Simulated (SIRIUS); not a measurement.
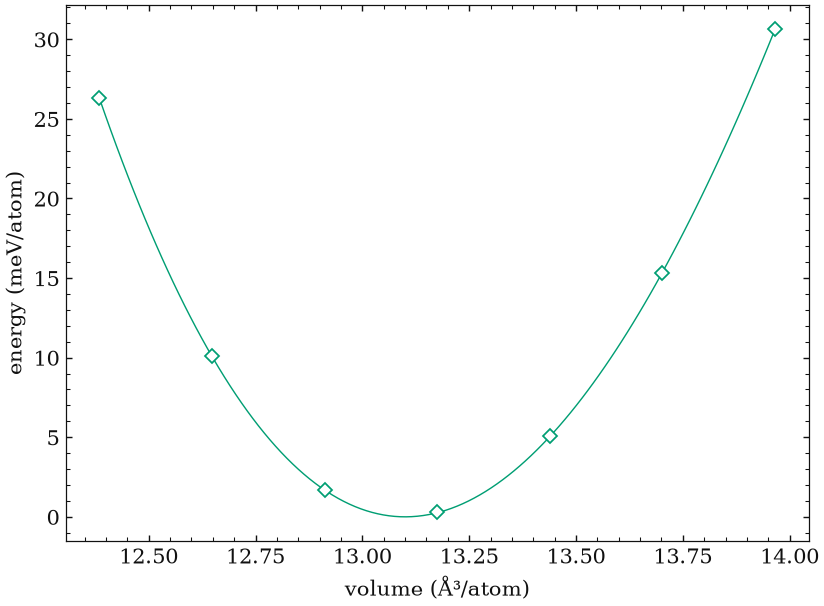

Plotted: energy against volume for CeO₂, space group Fm-3m (No. 225).

Cell as given: a = 3.824 Å, b = 3.824 Å, c = 3.824 Å, α = 60.00°, β = 60.00°, γ = 60.00°; 3 atoms.

Method: all-electron LAPW DFT, collinear spins; energies at scaled volumes of the given cell, shape and fractions fixed, counted from the fit's minimum, third-order Birch-Murnaghan fit (SIRIUS 7.12.0). Level: PBEsol, collinear spin.

```csv
setting,value
k mesh,9×9×9
occupations,Fermi–Dirac
smearing width,0.05 eV
potentials,all electron FP LAPW
program settings,"basis apw+lo standard, gk cutoff 4.5 1/bohr, pw cutoff 23 1/bohr"
```

### How stiff is the solid, and where is its volume at rest?

A third-order Birch–Murnaghan fit gives V0 = 13.10 Å³/atom, B0 = 194 GPa and B′ = 4.7.

Note: may lie on a higher state.

A run of the PBEsol equation of state behind this (3 atoms in its input) took 14 min of wall time on 2 threads of AMD EPYC 9R45 (Zen 5). The host was shared with other jobs, which can slow a run.
